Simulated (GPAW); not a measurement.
# PbI2 (P-3m1): changed settings of a GW run in GPAW

What do changed inputs do to GW on PbI2 (P-3m1)?

Calculated with GPAW 26.7.0; PBE and many-body steps on it, plane waves.

## (1) Set-up

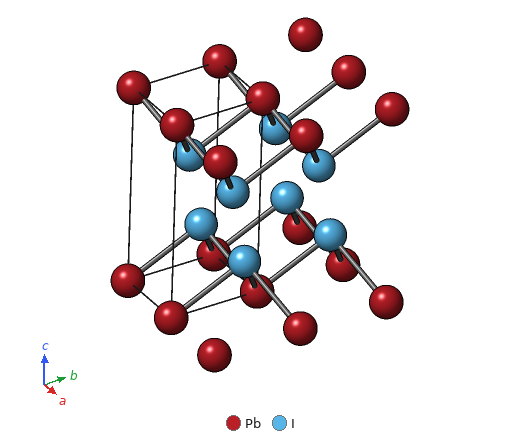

The cell as given, slightly off an axis (lead red, iodine blue). 2×2×1 cells are drawn. Bonds to atoms that aren't drawn are left out. Some periodic images of atoms are drawn too.

As a file:

```xyz
3
Lattice="4.5550 0.0000 0.0000 -2.2775 3.9447 0.0000 0.0000 0.0000 6.9770" Properties=species:S:1:pos:R:3 pbc="T T T"
Pb    0.0000    0.0000    0.0000
I     0.0000    2.6298    1.8489
I     2.2775    1.3149    5.1281
```

The cell and positions come from the Crystallography Open Database and are kept as given unless a step says otherwise. Spin-orbit coupling is left out unless a step names it.

## (2) Base

This step: GPAW 26.7.0; G0W0 on PBE, plane waves, PAW.

G0W0 replaces the xc potential by the self-energy, built once from these orbitals. Only a window of levels is corrected, while the sums run over the empty bands that the input names.

run.py reads:

```python
import json
import numpy as np
from gpaw.mpi import world
from gpaw.response.g0w0 import G0W0

gw = G0W0('full.gpw',
    filename='gw',
    kpts=[0, 1],
    bands=(12, 16),
    ecut=39,
    nbands=69,
    integrate_gamma='WS',
    ppa=True)
gw.calculate()
res = {mode: {k: v for k, v in r.items() if k != 'sigma_eskwn'}
       for mode, r in gw.all_results.items()}

if world.rank == 0:
    with open('result.json', 'w') as f:
        json.dump(res, f, default=lambda x: x.tolist())
```

Command:

```sh
mpirun -n 4 gpaw python run.py
```

Numbers of over 12 decimals in the logs are rounded to 6 here.

The program printed:

```text
Using integrator: PointIntegrator
FrequencyGridDescriptor(from 0.000+0.000j to 0.000+27.211j eV, 2 points)
Nonperiodic BCs:  [False False False]
Using integrator: PointIntegrator
FrequencyGridDescriptor(from 0.000+0.000j to 0.000+27.211j eV, 2 points)
Nonperiodic BCs:  [False False False]
  ___  _ _ _
 |   || | | |
 | | || | | |
 |__ ||_____|
 |___|

BZ k-points: Symmetries present (total): 12

  [... matrices ...]
18 k-points: 3 x 3 x 2 Monkhorst-Pack grid + [0.000000,0.000000,1/4]
6 k-points in the irreducible part of the Brillouin zone
       k-points in crystal coordinates                weights
   0:     0.00000000    0.00000000    0.00000000          1/18
   1:     0.00000000    0.00000000    0.50000000          1/18
   2:     0.33333333    0.00000000    0.00000000          6/18
   3:     0.33333333    0.00000000    0.50000000          6/18
   4:     0.33333333    0.33333333    0.00000000          2/18
   5:     0.33333333    0.33333333    0.50000000          2/18

Distributing spins, k-points and bands (1 x 2 x 4) over 4 processes
Number of blocks: 1

Quasi particle states:
k-points (IBZ indices): [0, 1]
Band range: (12, 16)
  [... matrices ...]
Computational parameters:
Plane wave cut-off: 39 eV
Number of bands: 69
Coulomb cutoff: None
Broadening: 0.1 eV

fxc modes: GW
Kernel: RPA
Using Godby-Needs plasmon-pole approximation:
  Fitting energy: i*E0, E0 = 1.000 Hartree
Summing all q:

Calculating screened Coulomb potential
No Coulomb truncation
FrequencyGridDescriptor(from 0.000+0.000j to 0.000+27.211j eV, 2 points)
Removing empty qpoint cache files...

Calculating chi0 body with:
    Ground state adapter containing:
    Number of spins: 1
    Number of kpoints: 18
    Number of irreducible kpoints: 6
    Number of completely occupied states: 14
    Number of partially occupied states: 14
    Occupied states memory: 4.306640625 M / cpu

    Linear response parametrization:
    q_c: [0.0, 0.0, 0.0]
    Number of frequency points: 2
    Planewave cutoff: 39.0
    Number of bands: 69
    Number of planewaves: 73
    Broadening (eta): 1e-06
    comm.size: 4
    kncomm.size: 4
    blockcomm.size: 1

    Memory estimate of potentially large arrays:
        chi0_wGG: 0.162628 M / cpu
Integrating chi0 body.

Symmetries of q_c:
    Direct symmetries (Uq -> q): 12
    Indirect symmetries (TUq -> q): 0
In total 12 allowed symmetries.

  [... matrices ...]
6 groups of equivalent kpoints. 66.666667% reduction.

Integral kind: response function
Integrating chi0 head and wings.

Symmetries of q_c:
    Direct symmetries (Uq -> q): 12
    Indirect symmetries (TUq -> q): 0
In total 12 allowed symmetries.

  [... matrices ...]
6 groups of equivalent kpoints. 66.666667% reduction.

Integral kind: response function wings

Calculating chi0 body with:
    Ground state adapter containing:
    Number of spins: 1
    Number of kpoints: 18
    Number of irreducible kpoints: 6
    Number of completely occupied states: 14
    Number of partially occupied states: 14
    Occupied states memory: 4.306640625 M / cpu

[... the further q-points ...]

Results:
f:      Occupation numbers
eps:     KS-eigenvalues [eV]
vxc:     KS vxc [eV]
exx:     Exact exchange [eV]
sigma:   Self-energies [eV]
dsigma:  Self-energy derivatives
Z:       Renormalization factors
qp:      QP-energies [eV]

k-point 0 (0): (0.000, 0.000, 0.000)                GW
band       f     eps     vxc     exx   sigma  dsigma       Z      qp
                                                                   GW
  12   1.000   1.761 -14.513 -17.404   2.490  -0.265   0.791   1.444
  13   1.000   1.986 -14.620 -17.272   2.410  -0.264   0.791   1.795
  14   0.000   5.152 -11.101  -7.430  -2.882  -0.225   0.816   5.796
  15   0.000   6.051 -12.349  -8.495  -2.795  -0.232   0.812   6.911

k-point 1 (1): (0.000, 0.000, 0.500)                GW
band       f     eps     vxc     exx   sigma  dsigma       Z      qp
                                                                   GW
  12   1.000   1.938 -14.719 -17.519   2.445  -0.261   0.793   1.657
  13   1.000   2.718 -15.313 -17.210   1.871  -0.247   0.802   2.698
  14   0.000   4.914 -10.973  -7.298  -2.918  -0.222   0.819   5.534
  15   0.000   5.860 -12.015  -8.253  -2.764  -0.229   0.814   6.672
```

Wall time 12 s (4 MPI ranks of Arm Neoverse V1, shared host); peak memory 1.2 GiB; 47 s of CPU time.

This step gave:

| Quantity | Value |
| --- | --- |
| G0W0 gap on the points computed | 2.836 eV |
| least direct G0W0 gap on the computed points | 2.836 eV |
| Z at the valence top | 0.8022 |
| Z at the conduction bottom | 0.8186 |
| starting gap on the mesh | 2.196 eV |
| k of the valence top | 0, 0, 0.5 |
| k of the conduction bottom | 0, 0, 0.5 |

The gap on the mesh goes from 2.20 eV to 2.84 eV, a correction of +0.64 eV.

## (3) Fit frequency of the plasmon pole

Changes to run.py since step 2:

```diff
@@ -9,6 +9,7 @@
     bands=(12, 16),
-    ecut=39,
-    nbands=69,
+    ecut=52,
+    nbands=106,
     integrate_gamma='WS',
-    ppa=True)
+    ppa=True,
+    E0=15.0)
 gw.calculate()
```

Command:

```sh
mpirun -n 4 gpaw python run.py
```

The program printed:

```text
Using integrator: PointIntegrator
FrequencyGridDescriptor(from 0.000+0.000j to 0.000+15.000j eV, 2 points)
Nonperiodic BCs:  [False False False]
Using integrator: PointIntegrator
FrequencyGridDescriptor(from 0.000+0.000j to 0.000+15.000j eV, 2 points)
Nonperiodic BCs:  [False False False]
  ___  _ _ _
 |   || | | |
 | | || | | |
 |__ ||_____|
 |___|

BZ k-points: Symmetries present (total): 12

  [... matrices ...]
18 k-points: 3 x 3 x 2 Monkhorst-Pack grid + [0.000000,0.000000,1/4]
6 k-points in the irreducible part of the Brillouin zone
       k-points in crystal coordinates                weights
   0:     0.00000000    0.00000000    0.00000000          1/18
   1:     0.00000000    0.00000000    0.50000000          1/18
   2:     0.33333333    0.00000000    0.00000000          6/18
   3:     0.33333333    0.00000000    0.50000000          6/18
   4:     0.33333333    0.33333333    0.00000000          2/18
   5:     0.33333333    0.33333333    0.50000000          2/18

Distributing spins, k-points and bands (1 x 2 x 4) over 4 processes
Number of blocks: 1

Quasi particle states:
k-points (IBZ indices): [0, 1]
Band range: (12, 16)
  [... matrices ...]
Computational parameters:
Plane wave cut-off: 52 eV
Number of bands: 106
Coulomb cutoff: None
Broadening: 0.1 eV

fxc modes: GW
Kernel: RPA
Using Godby-Needs plasmon-pole approximation:
  Fitting energy: i*E0, E0 = 0.551 Hartree
Summing all q:

Calculating screened Coulomb potential
No Coulomb truncation
FrequencyGridDescriptor(from 0.000+0.000j to 0.000+15.000j eV, 2 points)
Removing empty qpoint cache files...

Calculating chi0 body with:
    Ground state adapter containing:
    Number of spins: 1
    Number of kpoints: 18
    Number of irreducible kpoints: 6
    Number of completely occupied states: 14
[...]
q_c: [0.0, 0.0, 0.0]
    Number of frequency points: 2
    Planewave cutoff: 52.0
    Number of bands: 106
    Number of planewaves: 111
    Broadening (eta): 1e-06
    comm.size: 4
    kncomm.size: 4
    blockcomm.size: 1

    Memory estimate of potentially large arrays:
        chi0_wGG: 0.376007 M / cpu
Integrating chi0 body.

Symmetries of q_c:
    Direct symmetries (Uq -> q): 12
    Indirect symmetries (TUq -> q): 0
In total 12 allowed symmetries.

  [... matrices ...]
6 groups of equivalent kpoints. 66.666667% reduction.

Integral kind: response function
Integrating chi0 head and wings.

Symmetries of q_c:
    Direct symmetries (Uq -> q): 12
    Indirect symmetries (TUq -> q): 0
In total 12 allowed symmetries.

  [... matrices ...]
6 groups of equivalent kpoints. 66.666667% reduction.

Integral kind: response function wings

Calculating chi0 body with:
    Ground state adapter containing:
    Number of spins: 1
    Number of kpoints: 18
    Number of irreducible kpoints: 6
    Number of completely occupied states: 14
    Number of partially occupied states: 14
    Occupied states memory: 4.306640625 M / cpu

[... the further q-points ...]

Results:
f:      Occupation numbers
eps:     KS-eigenvalues [eV]
vxc:     KS vxc [eV]
exx:     Exact exchange [eV]
sigma:   Self-energies [eV]
dsigma:  Self-energy derivatives
Z:       Renormalization factors
qp:      QP-energies [eV]

k-point 0 (0): (0.000, 0.000, 0.000)                GW
band       f     eps     vxc     exx   sigma  dsigma       Z      qp
                                                                   GW
  12   1.000   1.761 -14.513 -17.404   2.319  -0.289   0.776   1.317
  13   1.000   1.986 -14.620 -17.272   2.228  -0.287   0.777   1.657
  14   0.000   5.152 -11.101  -7.430  -2.995  -0.246   0.803   5.695
[...]
k-point 1 (1): (0.000, 0.000, 0.500)                GW
band       f     eps     vxc     exx   sigma  dsigma       Z      qp
                                                                   GW
[...]
14   0.000   4.914 -10.973  -7.298  -3.021  -0.241   0.806   5.441
  15   0.000   5.860 -12.015  -8.253  -2.937  -0.251   0.800   6.520
```

Elapsed: 17 s, on 4 MPI ranks; peak memory 1.3 GiB; 66 s of CPU time.

This step gave:

```
G0W0 gap on the points computed              : 2.899 eV
least direct G0W0 gap on the computed points : 2.899 eV
Z at the valence top                         : 0.7875
Z at the conduction bottom                   : 0.8058
starting gap on the mesh                     : 2.196 eV
k of the valence top                         : 0, 0, 0.5
k of the conduction bottom                   : 0, 0, 0.5
```

Against G0W0 in GPAW (3×3×2 mesh, 69 bands, screening to 39 eV, Godby-Needs plasmon pole), the gap moves by +0.063 eV.

## (4) Unknown treatment of q = 0

Changes to run.py since step 3:

```diff
@@ -11,5 +11,4 @@
     nbands=106,
-    integrate_gamma='WS',
-    ppa=True,
-    E0=15.0)
+    integrate_gamma='analytic',
+    ppa=True)
 gw.calculate()
```

Command:

```sh
mpirun -n 4 gpaw python run.py
```

The program printed:

```text

--- the script ended with ---
KeyError: 'analytic'
```

Elapsed: 12 s, on 4 MPI ranks; peak memory 0.48 GiB.

The run stopped with an error after 12 s.

The fault put into this input: unknown treatment of q = 0.

## (5) Side by side

Times are wall times on 4 MPI ranks of Arm Neoverse V1, shared host, good to a factor of about two.

| run | mesh | bands | screening cutoff (eV) | DFT gap (eV) | gap on the mesh (eV) | direct (eV) | time |
| --- | --- | --- | --- | --- | --- | --- | --- |
| base | 3×3×2 | 69 | 39 | 2.196 | 2.836 | 2.836 | 12 s |
| fit frequency of the plasmon pole | 3×3×2 | 106 | 52 | 2.196 | 2.899 | 2.899 | 17 s |

## (6) Results

| Item | Value |
| --- | --- |
| base | 2.836 eV |
| fit frequency of the plasmon pole | 2.899 eV |
| known limits | not at the basis limit; no spin-orbit coupling; coarse k mesh |

**Reading.** Fit frequency of the plasmon pole: +0.063 eV against base (keys changed: ecut_chi, nbands and E0; the shift is their joint effect). Bands and cutoff are finite, so the gap is not at the basis limit. The miss can reach some tenths of an eV and take either sign; the mesh is an error of its own. These stock PAW sets were not made for GW; the filled d or f shell of I lies in the frozen core, which bears on start and correction. In the G0W0 runs levels were corrected at 2 k points alone, so a gap called «on the mesh» is the least over those, and an edge elsewhere would be missed. The 3×3×2 mesh is coarse for this cell, which bears on the long-range parts of exchange and screening. Where an edge is built on 6p states of lead, bismuth or thallium, scalar-relativistic gaps usually stand too wide, by a few tenths to over one eV. The many-body steps are scalar-relativistic: spin-orbit coupling is not in them.

[Paths, hosts, dates, memory and timing lines, banners, echoed tables and standing remarks are left out of the program output.]

[Logs are printed without paths, hosts, clocks, repeated set-up lines and the standing remarks that a program may print on its own settings, such as how far it seeks lower states.]

[Runs of the session that timed out or met a known fault of the program may be left out.]

[Hosts, paths, dates, database ids (printed as entryN), source tags and the programs' standing remarks are cut or masked in the printed files.]
